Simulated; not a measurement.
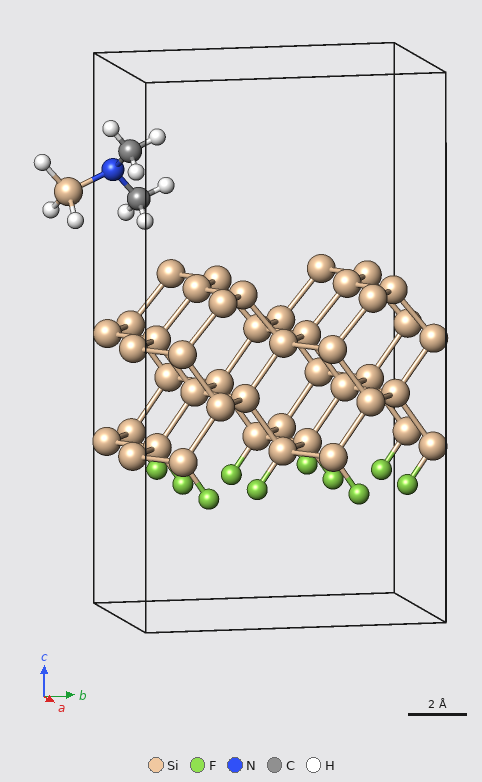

Fig. 1: The structure as given in the input (ball-and-stick view of the cell of the calculation, with the vacuum cut short, seen slightly off an axis). An atom can appear more than once, as a periodic image.

Geometry relaxation of C₂H₉F₈NSi₃₃ (part 1 of 6)

The run: geometry relaxation of C₂H₉F₈NSi₃₃ (slab, 53 atoms in the cell). Method and program: DFT PBE+D3(BJ), scalar-relativistic, plane waves, PAW, no spin polarisation.

The structure derives from an entry of the Crystallography Open Database. The input holds or restrains some coordinates. Forces given for the steps count only the free coordinates. It belongs to a series of runs on one base structure; here: 1 DMAS a cell, tilted, over a hollow Si-Si-Si site.

**The program's output**
```
Engine: dft, x86_64-unknown-linux-gnu
Pseudopotentials: kind: paw
Pseudopotential: Si, paw, valence charge 4, recommended cutoff 420 eV (normal), Si.paw
Pseudopotential: F, paw, valence charge 7, recommended cutoff 420 eV (normal), F.paw
Pseudopotential: N, paw, valence charge 5, recommended cutoff 420 eV (normal), N.paw
Pseudopotential: C, paw, valence charge 4, recommended cutoff 420 eV (normal), C.paw
Pseudopotential: H, paw, valence charge 1, recommended cutoff 420 eV (normal), H.paw
Functional definition: PBE
  parameter kappa = 0.804
  parameter beta = 0.06672455060314922
  exchange = pbe_x(kappa = kappa, mu = beta*pi^2/3)
  correlation = pbe_c(beta = beta)
Crystal: 53 atoms, lattice volume = 2367.760 Å³
Basis set: ecut = 420 eV, 46275 PW (Γ), exchange–correlation on 108×150×384 points (8 copies of the dense FFT grid, shifted against one another)
Bands: 158, of which v1, the nominal top of the filled ones, is band 105 counted from 1 (104 counted from 0)
Symmetry: 1 space group operations
Space group: P1 (ITA 1), of the structure as read, at distance tolerance 1.3e-4 Å
k-points: 4
Non-local potential: Si, projectors of the file, l = 0: 2, l = 1: 2, l = 2: 2
Non-local potential: F, projectors of the file, l = 0: 2, l = 1: 2, l = 2: 1
Non-local potential: N, projectors of the file, l = 0: 2, l = 1: 2, l = 2: 1
Non-local potential: C, projectors of the file, l = 0: 2, l = 1: 2, l = 2: 1
Non-local potential: H, projectors of the file, l = 0: 2, l = 1: 1
PAW form: soft (Blöchl's): semilocal exchange-correlation on the pseudo side does not see the compensation charge
PAW one-centre angular grid: Si, 110 points (default); XC on 64 Gauss nodes
PAW one-centre angular grid: F, 110 points (default); XC on 64 Gauss nodes
PAW one-centre angular grid: N, 110 points (default); XC on 64 Gauss nodes
PAW one-centre angular grid: C, 110 points (default); XC on 64 Gauss nodes
PAW one-centre angular grid: H, 110 points (default); XC on 64 Gauss nodes
Initial density: superposition of atomic densities (neutral atoms: chi_scale 0, normalization atom), corrected by the library's trained network
Initial wavefunctions: pseudopotential atomic-orbital guess
Functional: x = pbe(κ = 0.804, μ = 0.2195149727645171), c = pbe(β = 0.06672455060314922)
SCF iter   1: F=—  HF=-28482.818655 eV  |F-HF|=—  |Δ(HF+E_count)|=         —  Δρ=3.29e-3  dr2=1.21e0  ethr=1.77e-3  p=0.544 e·Å  D=4.15e-2 V/Å  ΔV_dip=-1.18 eV  dr2_dipole=1.59e-1  V_vac-E_F(+/−)=4.43/5.62 eV  ⟨swp⟩=7.8  Hψ=3453  notcnv=0  defer=119
efield: sawtooth ramp at fractional position 0.9800 (placed from the atoms, in the widest stretch of the axis that holds none; the zero of the levels goes with the place), width 0.0400; the density the first Hamiltonian is built on has a dipole p = 0.544 e·Å; the dipole correction subtracts the counter field D = 4.15e-2 V/Å, which shifts the + side's vacuum level by -1.18 eV against the − side's; the planar-averaged density in the ramp window peaks in size at 2.7e-6 e/Å³
preconditioner: auto → LDOS  [metal: Δε(μ)=0.029 eV  Ē_g=8.874 eV  σ=0.050 eV  W_gap=0.32  n_scr=242 (ndim 8)  ℏωp=10.6 eV  f_vac=0.592  D(μ)=18.76/eV (n_scr^D=68)  β→1.0]
SCF iter   2: F=—  HF=-28482.742400 eV  |F-HF|=—  |Δ(HF+E_count)|=   7.63e-2  Δρ=2.19e-3  dr2=2.98e-1  ethr=5.77e-4  p=1.002 e·Å  D=7.66e-2 V/Å  ΔV_dip=-2.18 eV  dr2_dipole=2.54e-4  V_vac-E_F(+/−)=4.37/6.55 eV  ⟨swp⟩=3.0  Hψ=1061  notcnv=0  defer=189
SCF iter   3: F=—  HF=-28482.697016 eV  |F-HF|=—  |Δ(HF+E_count)|=   4.54e-2  Δρ=8.75e-4  dr2=8.56e-2  ethr=1.42e-4  p=0.843 e·Å  D=6.44e-2 V/Å  ΔV_dip=-1.83 eV  dr2_dipole=2.10e-2  V_vac-E_F(+/−)=4.39/6.22 eV  ⟨swp⟩=2.5  Hψ=854  notcnv=0  defer=189
SCF iter   4: F=—  HF=-28482.691185 eV  |F-HF|=—  |Δ(HF+E_count)|=   5.83e-3  Δρ=4.08e-4  dr2=2.97e-2  ethr=4.07e-5  p=0.884 e·Å  D=6.76e-2 V/Å  ΔV_dip=-1.92 eV  dr2_dipole=7.04e-3  V_vac-E_F(+/−)=4.38/6.30 eV  ⟨swp⟩=1.2  Hψ=729  notcnv=0  defer=189
SCF iter   5: F=—  HF=-28482.689724 eV  |F-HF|=—  |Δ(HF+E_count)|=   1.46e-3  Δρ=2.67e-4  dr2=1.01e-2  ethr=1.41e-5  p=0.905 e·Å  D=6.92e-2 V/Å  ΔV_dip=-1.97 eV  dr2_dipole=2.30e-3  V_vac-E_F(+/−)=4.36/6.33 eV  ⟨swp⟩=2.8  Hψ=838  notcnv=0  defer=189
SCF iter   6: F=—  HF=-28482.688959 eV  |F-HF|=—  |Δ(HF+E_count)|=   7.65e-4  Δρ=1.94e-4  dr2=3.33e-3  ethr=4.80e-6  p=0.915 e·Å  D=6.99e-2 V/Å  ΔV_dip=-1.99 eV  dr2_dipole=6.35e-4  V_vac-E_F(+/−)=4.35/6.34 eV  ⟨swp⟩=2.0  Hψ=738  notcnv=0  defer=189
SCF iter   7: F=—  HF=-28482.688583 eV  |F-HF|=—  |Δ(HF+E_count)|=   3.75e-4  Δρ=8.26e-5  dr2=7.09e-4  ethr=1.58e-6  p=0.919 e·Å  D=7.03e-2 V/Å  ΔV_dip=-2.00 eV  dr2_dipole=1.55e-4  V_vac-E_F(+/−)=4.34/6.34 eV  ⟨swp⟩=2.0  Hψ=827  notcnv=0  defer=189
SCF iter   8: F=—  HF=-28482.688608 eV  |F-HF|=—  |Δ(HF+E_count)|=   2.43e-5  Δρ=4.71e-5  dr2=1.69e-4  ethr=3.38e-7  p=0.925 e·Å  D=7.07e-2 V/Å  ΔV_dip=-2.01 eV  dr2_dipole=8.60e-6  V_vac-E_F(+/−)=4.34/6.35 eV  ⟨swp⟩=2.0  Hψ=747  notcnv=0  defer=189
SCF iter   9: F=—  HF=-28482.688626 eV  |F-HF|=—  |Δ(HF+E_count)|=   1.85e-5  Δρ=2.43e-5  dr2=4.11e-5  ethr=8.04e-8  p=0.927 e·Å  D=7.09e-2 V/Å  ΔV_dip=-2.02 eV  dr2_dipole=2.02e-7  V_vac-E_F(+/−)=4.34/6.35 eV  ⟨swp⟩=2.0  Hψ=768  notcnv=0  defer=189
SCF iter  10: F=-28482.688624 eV  HF=-28482.688628 eV  |F-HF|=3.94e-6  |Δ(HF+E_count)|=   1.76e-6  Δρ=1.33e-5  dr2=1.16e-5  ethr=1.90e-8  p=0.927 e·Å  D=7.08e-2 V/Å  ΔV_dip=-2.02 eV  dr2_dipole=1.45e-7  V_vac-E_F(+/−)=4.34/6.35 eV  ⟨swp⟩=29.0  Hψ=8175  notcnv=0
SCF 1 converged in 10 iterations: F = -28482.688624 eV  dr2 = 1.16e-5
  Residual-converged pass: ⟨swp⟩=1.0  Hψ=648  notcnv=0  max |occ|·‖R‖ = 7.0e-9 eV (tolerance 1.0e-8 eV)  dr2=1.16e-5  dr2_onsite=1.08e-7  max |Δocc| = 8.0e-11
  greatest PAW one-centre occupation: 0.933 electrons in one spin orbital (limit 2), on the F atom at site 33 (counted from 0), in its partial waves of l = 0
relax step   1: F+E_penalty+E_count = -28482.68862405 eV  Δ(F+E_penalty+E_count) = +0.000e0 eV  max|allowed force component| = 1.204e0 eV/Å  Δτ_max = 0.0000 Å  (10 SCF iters, dr2 threshold 4.00e-5 eV, accepted)
Initial density: handed on by an earlier stage of this run
Initial wavefunctions: those handed on with the density
iter 1 solved again at ethr=2.99e-4 eV; its pass at ethr=3.10e-3 eV (dr2=6.28e-1 eV) is discarded
SCF iter   1: F=—  HF=-28483.032303 eV  |F-HF|=—  |Δ(HF+E_count)|=         —  Δρ=5.73e-3  dr2=6.29e-1  ethr=2.99e-4  p=0.927 e·Å  D=7.08e-2 V/Å  ΔV_dip=-2.02 eV  dr2_dipole=1.66e-4  V_vac-E_F(+/−)=4.35/6.37 eV  ⟨swp⟩=1.8  Hψ=2208  notcnv=0  defer=187
efield: sawtooth ramp at fractional position 0.9800 (handed on by an earlier solve), width 0.0400; the density the first Hamiltonian is built on has a dipole p = 0.927 e·Å; the dipole correction subtracts the counter field D = 7.08e-2 V/Å, which shifts the + side's vacuum level by -2.02 eV against the − side's; the planar-averaged density in the ramp window peaks in size at 1.3e-6 e/Å³
preconditioner: auto → LDOS  [metal: Δε(μ)=0.016 eV  Ē_g=8.801 eV  σ=0.050 eV  W_gap=0.18  n_scr=242 (ndim 8)  ℏωp=10.6 eV  f_vac=0.589  D(μ)=25.93/eV (n_scr^D=106)  β→1.0]
SCF iter   2: F=—  HF=-28482.959059 eV  |F-HF|=—  |Δ(HF+E_count)|=   7.32e-2  Δρ=1.52e-3  dr2=1.16e-1  ethr=2.99e-4  p=0.915 e·Å  D=6.99e-2 V/Å  ΔV_dip=-1.99 eV  dr2_dipole=4.66e-4  V_vac-E_F(+/−)=4.39/6.38 eV  ⟨swp⟩=2.8  Hψ=855  notcnv=0  defer=187
SCF iter   3: F=—  HF=-28482.936459 eV  |F-HF|=—  |Δ(HF+E_count)|=   2.26e-2  Δρ=5.96e-4  dr2=2.42e-2  ethr=5.52e-5  p=0.966 e·Å  D=7.39e-2 V/Å  ΔV_dip=-2.10 eV  dr2_dipole=4.48e-4  V_vac-E_F(+/−)=4.26/6.37 eV  ⟨swp⟩=2.0  Hψ=847  notcnv=0  defer=187
SCF iter   4: F=—  HF=-28482.935411 eV  |F-HF|=—  |Δ(HF+E_count)|=   1.05e-3  Δρ=2.86e-4  dr2=7.14e-3  ethr=1.15e-5  p=0.956 e·Å  D=7.31e-2 V/Å  ΔV_dip=-2.08 eV  dr2_dipole=2.62e-4  V_vac-E_F(+/−)=4.29/6.37 eV  ⟨swp⟩=2.0  Hψ=896  notcnv=0  defer=189
SCF iter   5: F=—  HF=-28482.934888 eV  |F-HF|=—  |Δ(HF+E_count)|=   5.23e-4  Δρ=1.69e-4  dr2=2.24e-3  ethr=3.40e-6  p=0.947 e·Å  D=7.24e-2 V/Å  ΔV_dip=-2.06 eV  dr2_dipole=6.05e-5  V_vac-E_F(+/−)=4.30/6.37 eV  ⟨swp⟩=2.0  Hψ=892  notcnv=0  defer=189
SCF iter   6: F=—  HF=-28482.934692 eV  |F-HF|=—  |Δ(HF+E_count)|=   1.96e-4  Δρ=8.83e-5  dr2=4.05e-4  ethr=1.07e-6  p=0.943 e·Å  D=7.21e-2 V/Å  ΔV_dip=-2.05 eV  dr2_dipole=1.71e-5  V_vac-E_F(+/−)=4.32/6.37 eV  ⟨swp⟩=2.0  Hψ=910  notcnv=0  defer=189
SCF iter   7: F=—  HF=-28482.934657 eV  |F-HF|=—  |Δ(HF+E_count)|=   3.45e-5  Δρ=3.74e-5  dr2=9.57e-5  ethr=1.93e-7  p=0.940 e·Å  D=7.18e-2 V/Å  ΔV_dip=-2.05 eV  dr2_dipole=1.82e-7  V_vac-E_F(+/−)=4.32/6.37 eV  ⟨swp⟩=2.0  Hψ=832  notcnv=0  defer=189
SCF iter   8: F=-28482.934652 eV  HF=-28482.934671 eV  |F-HF|=1.99e-5  |Δ(HF+E_count)|=   1.40e-5  Δρ=2.02e-5  dr2=2.94e-5  ethr=4.32e-8  p=0.939 e·Å  D=7.18e-2 V/Å  ΔV_dip=-2.04 eV  dr2_dipole=3.06e-8  V_vac-E_F(+/−)=4.32/6.37 eV  ⟨swp⟩=25.5  Hψ=7572  notcnv=0
SCF 2 converged in 8 iterations: F = -28482.934652 eV  dr2 = 2.94e-5
[... from here on the iterations of each SCF are left out, up to the last one ...]
relax step   2: F+E_penalty+E_count = -28482.93465152 eV  Δ(F+E_penalty+E_count) = -2.460e-1 eV  max|allowed force component| = 9.043e-1 eV/Å  Δτ_max = 0.1946 Å  (8 SCF iters, dr2 threshold 9.06e-5 eV, accepted)
[... from here on the SCF iterations and repeated set-up lines of each step are left out, up to the last step ...]
SCF 3 converged in 8 iterations: F = -28483.122643 eV  dr2 = 4.60e-5
relax step   3: F+E_penalty+E_count = -28483.12264256 eV  Δ(F+E_penalty+E_count) = -1.880e-1 eV  max|allowed force component| = 4.568e-1 eV/Å  Δτ_max = 0.1945 Å  (8 SCF iters, dr2 threshold 5.11e-5 eV, accepted)
SCF 4 converged in 8 iterations: F = -28483.356080 eV  dr2 = 4.54e-5
relax step   4: F+E_penalty+E_count = -28483.35608034 eV  Δ(F+E_penalty+E_count) = -2.334e-1 eV  max|allowed force component| = 5.025e-1 eV/Å  Δτ_max = 0.1954 Å  (8 SCF iters, dr2 threshold 5.33e-5 eV, accepted)
SCF 5 converged in 8 iterations: F = -28483.855838 eV  dr2 = 1.95e-5
relax step   5: F+E_penalty+E_count = -28483.85583839 eV  Δ(F+E_penalty+E_count) = -4.998e-1 eV  max|allowed force component| = 8.757e-1 eV/Å  Δτ_max = 0.2000 Å  (8 SCF iters, dr2 threshold 6.44e-5 eV, accepted)
SCF 6 converged in 6 iterations: F = -28484.310154 eV  dr2 = 9.54e-5
relax step   6: F+E_penalty+E_count = -28484.31015428 eV  Δ(F+E_penalty+E_count) = -4.543e-1 eV  max|allowed force component| = 7.877e-1 eV/Å  Δτ_max = 0.1950 Å  (6 SCF iters, dr2 threshold 1.00e-4 eV, accepted)
SCF 7 converged in 6 iterations: F = -28484.578103 eV  dr2 = 1.03e-5
relax step   7: F+E_penalty+E_count = -28484.57810341 eV  Δ(F+E_penalty+E_count) = -2.679e-1 eV  max|allowed force component| = 2.883e-1 eV/Å  Δτ_max = 0.1951 Å  (6 SCF iters, dr2 threshold 1.00e-4 eV, accepted)
SCF 8 converged in 8 iterations: F = -28484.662247 eV  dr2 = 1.93e-6
relax step   8: F+E_penalty+E_count = -28484.66224748 eV  Δ(F+E_penalty+E_count) = -8.414e-2 eV  max|allowed force component| = 1.425e-1 eV/Å  Δτ_max = 0.2000 Å  (8 SCF iters, dr2 threshold 1.11e-5 eV, accepted)
SCF 9 converged in 8 iterations: F = -28484.708672 eV  dr2 = 1.59e-6
relax step   9: F+E_penalty+E_count = -28484.70867248 eV  Δ(F+E_penalty+E_count) = -4.643e-2 eV  max|allowed force component| = 1.647e-1 eV/Å  Δτ_max = 0.1949 Å  (8 SCF iters, dr2 threshold 2.72e-6 eV, accepted)
SCF 10 converged in 7 iterations: F = -28484.750025 eV  dr2 = 6.42e-6
relax step  10: F+E_penalty+E_count = -28484.75002532 eV  Δ(F+E_penalty+E_count) = -4.135e-2 eV  max|allowed force component| = 2.259e-1 eV/Å  Δτ_max = 0.1908 Å  (7 SCF iters, dr2 threshold 6.63e-6 eV, accepted)
SCF 11 converged in 6 iterations: F = -28484.794136 eV  dr2 = 1.40e-5
relax step  11: F+E_penalty+E_count = -28484.79413620 eV  Δ(F+E_penalty+E_count) = -4.411e-2 eV  max|allowed force component| = 3.075e-1 eV/Å  Δτ_max = 0.1967 Å  (6 SCF iters, dr2 threshold 5.10e-5 eV, accepted)
SCF 12 converged in 5 iterations: F = -28484.838927 eV  dr2 = 6.39e-5
relax step  12: F+E_penalty+E_count = -28484.83892689 eV  Δ(F+E_penalty+E_count) = -4.479e-2 eV  max|allowed force component| = 3.431e-1 eV/Å  Δτ_max = 0.1927 Å  (5 SCF iters, dr2 threshold 9.46e-5 eV, accepted)
SCF 13 converged in 6 iterations: F = -28484.882404 eV  dr2 = 9.79e-6
relax step  13: F+E_penalty+E_count = -28484.88240416 eV  Δ(F+E_penalty+E_count) = -4.348e-2 eV  max|allowed force component| = 1.130e-1 eV/Å  Δτ_max = 0.1942 Å  (6 SCF iters, dr2 threshold 1.00e-4 eV, accepted)
SCF 14 converged in 8 iterations: F = -28484.922738 eV  dr2 = 5.22e-8
relax step  14: F+E_penalty+E_count = -28484.92273750 eV  Δ(F+E_penalty+E_count) = -4.033e-2 eV  max|allowed force component| = 1.714e-1 eV/Å  Δτ_max = 0.1950 Å  (8 SCF iters, accepted)
SCF 15 converged in 7 iterations: F = -28484.957583 eV  dr2 = 8.67e-7
relax step  15: F+E_penalty+E_count = -28484.95758340 eV  Δ(F+E_penalty+E_count) = -3.485e-2 eV  max|allowed force component| = 3.198e-1 eV/Å  Δτ_max = 0.1915 Å  (7 SCF iters, dr2 threshold 3.19e-6 eV, accepted)
SCF 16 converged in 6 iterations: F = -28484.988239 eV  dr2 = 4.87e-5
relax step  16: F+E_penalty+E_count = -28484.98823910 eV  Δ(F+E_penalty+E_count) = -3.066e-2 eV  max|allowed force component| = 3.644e-1 eV/Å  Δτ_max = 0.1950 Å  (6 SCF iters, dr2 threshold 1.00e-4 eV, accepted)
SCF 17 converged in 5 iterations: F = -28485.016387 eV  dr2 = 8.91e-5
relax step  17: F+E_penalty+E_count = -28485.01638703 eV  Δ(F+E_penalty+E_count) = -2.815e-2 eV  max|allowed force component| = 4.685e-1 eV/Å  Δτ_max = 0.1901 Å  (5 SCF iters, dr2 threshold 1.00e-4 eV, accepted)
SCF 18 converged in 7 iterations: F = -28485.035719 eV  dr2 = 4.02e-6
relax step  18: F+E_penalty+E_count = -28485.03571947 eV  Δ(F+E_penalty+E_count) = -1.933e-2 eV  max|allowed force component| = 5.137e-1 eV/Å  Δτ_max = 0.1941 Å  (7 SCF iters, dr2 threshold 1.00e-4 eV, accepted)
SCF 19 converged in 6 iterations: F = -28484.998656 eV  dr2 = 5.11e-6
relax step  19: F+E_penalty+E_count = -28484.99865592 eV  Δ(F+E_penalty+E_count) = +3.706e-2 eV  max|allowed force component| = 5.086e-1 eV/Å  Δτ_max = 0.2000 Å  (6 SCF iters, dr2 threshold 1.00e-4 eV, rejected (line search))
SCF 20 converged in 9 iterations: F = -28485.056165 eV  dr2 = 6.69e-8
relax step  20: F+E_penalty+E_count = -28485.05616482 eV  Δ(F+E_penalty+E_count) = -2.045e-2 eV  max|allowed force component| = 9.953e-2 eV/Å  Δτ_max = 0.0972 Å  (9 SCF iters, accepted)
SCF 21 converged in 9 iterations: F = -28485.045935 eV  dr2 = 8.47e-8
relax step  21: F+E_penalty+E_count = -28485.04593474 eV  Δ(F+E_penalty+E_count) = +1.023e-2 eV  max|allowed force component| = 2.709e-1 eV/Å  Δτ_max = 0.1000 Å  (9 SCF iters, rejected (line search))
SCF 22 converged in 8 iterations: F = -28485.060231 eV  dr2 = 8.68e-8
relax step  22: F+E_penalty+E_count = -28485.06023130 eV  Δ(F+E_penalty+E_count) = -4.066e-3 eV  max|allowed force component| = 2.037e-2 eV/Å  Δτ_max = 0.0484 Å  (8 SCF iters, accepted)
SCF 23 converged in 8 iterations: F = -28485.061931 eV  dr2 = 8.77e-8
relax step  23: F+E_penalty+E_count = -28485.06193124 eV  Δ(F+E_penalty+E_count) = -1.700e-3 eV  max|allowed force component| = 1.487e-2 eV/Å  Δτ_max = 0.0488 Å  (8 SCF iters, accepted)
SCF 24 converged in 9 iterations: F = -28485.063314 eV  dr2 = 1.03e-8
relax step  24: F+E_penalty+E_count = -28485.06331429 eV  Δ(F+E_penalty+E_count) = -1.383e-3 eV  max|allowed force component| = 3.213e-2 eV/Å  Δτ_max = 0.0732 Å  (9 SCF iters, accepted)
```

The PBE+D3(BJ) relaxation behind this (53 atoms in its input) took 9.9 min (wall time) on 4 threads of Intel Xeon Platinum 8488C (Sapphire Rapids), with a peak memory of 7.5 GiB. Launch command: `dft run input.yaml --threads 4 --pin off --max-ram 10240MiB --backend cpu --events-out ev --progress --plain --runs-dir out`. The host was shared, so the time is rough. The program was a development build.
